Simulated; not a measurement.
# Zr₅Sb₃: crystal structure

Zr₅Sb₃ (space group P6₃/mcm, No. 193), a = 8.501 Å and c = 5.775 Å. Cell and atoms were relaxed with r²SCAN.

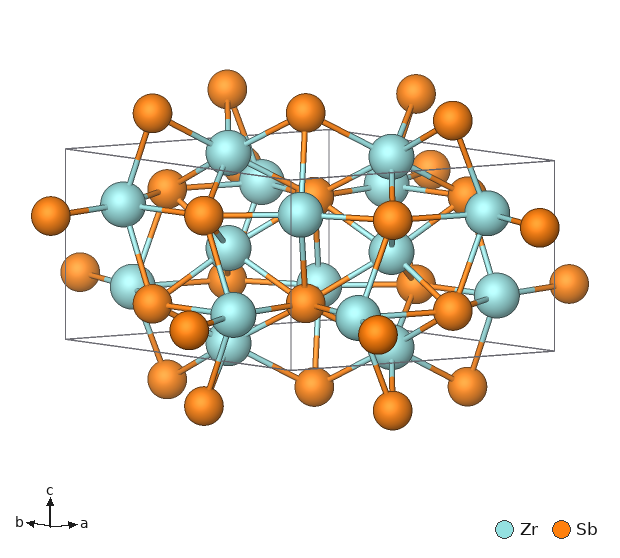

The frame is the conventional cell. Atoms beyond the cell are drawn where they complete the neighbours of those inside.

Of the 10 Zr atoms in the cell, 6 have five Sb neighbours, two at 2.89 Å and three at 3.05–3.09 Å. The other 4 have six Sb neighbours, 3.01 Å away. Each Sb is bound to nine Zr. The bonds link all atoms into one three-dimensional net.

With 2 formula units in a cell of 361.4 Å³ the density is 7.55 g/cm³.

The run (cell relaxation, r2SCAN, spin-polarised, Zr5Sb3, 16 atoms, k-mesh 6×6×7, cutoff 500 eV) took 19 min on 4 threads of Arm Neoverse N1, shared host.
